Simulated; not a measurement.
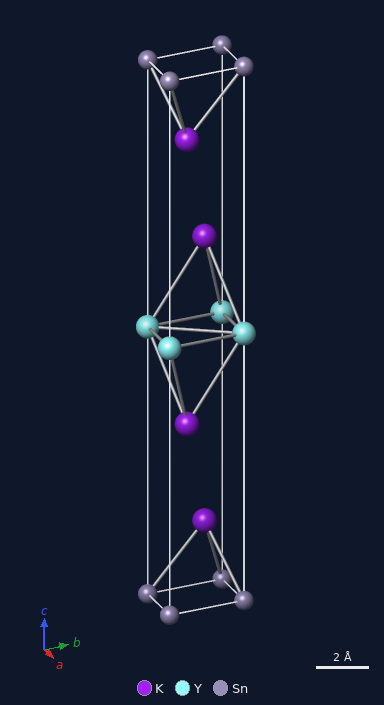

Ball-and-stick drawing of the structure, looking slightly off an axis. One conventional unit cell is outlined, and atoms on its boundary appear in each equivalent place. Cell: a = 3.93 Å, b = 3.93 Å, c = 21.30 Å, α = 90.00°, β = 90.00°, γ = 120.00°.

It goes back to a structure type filled with these elements by a generator (whether the compound takes this form wasn't checked). Earlier steps of the study may have refined or changed the cell and positions. It went into a calculation with the program.

**Describe the arrangement of the atoms.**

The stoichiometry is K4YSn. The lattice is primitive hexagonal and the space group P-3m1 (No. 164). In the cell are 4 K, 1 Y, 1 Sn, which makes 1 formula unit. The coordination shell of Y holds six K and six Y in a distorted cuboctahedral arrangement (about 4.2 Å to K, 3.9 Å to Y). Sn bonds to six K at about 3.6 Å. K takes two kinds of site: 2d with six K and three Sn (about 3.9 Å to K, 3.6 Å to Sn); 2d with six K and three Y (about 3.9 Å to K, 4.2 Å to Y). The bonds build K2Sn and K2Y layers parallel to (001).

Level of theory and settings: unnamed code, DFT PBE, scalar-relativistic, plane waves, PAW, a cutoff energy of 420 eV, a 12×12×2 mesh of k-points, Gaussian smearing of 0.1 eV, no spin polarisation.

**Is the electronic structure metallic or gapped?**

A metal: bands cross the Fermi level.

**What net charge does each kind of atom have (Bader)?**

K +0.18 to +0.48 e; Y -0.54 e; Sn -0.79 e.

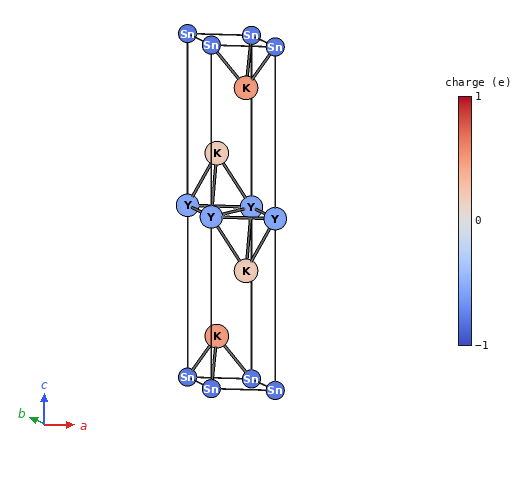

The atoms coloured by those charges. The run's cell of 6 atoms is drawn.

**Do the forces and the stress vanish for this geometry?**

Yes. All forces vanish to within 0.01 eV/Å. The pressure is 0.0 GPa, close to zero.

Timing: the PBE single point behind this (6 atoms in its input) took 2 min of wall time on one thread of Arm Neoverse V2, with a peak memory of 1.1 GiB. The command was `dft run input.yaml --threads 1 --pin off --max-ram 2560MiB --backend cpu --events-out ev --progress --plain --runs-dir out`. The host was shared with other jobs. The program was a development build.
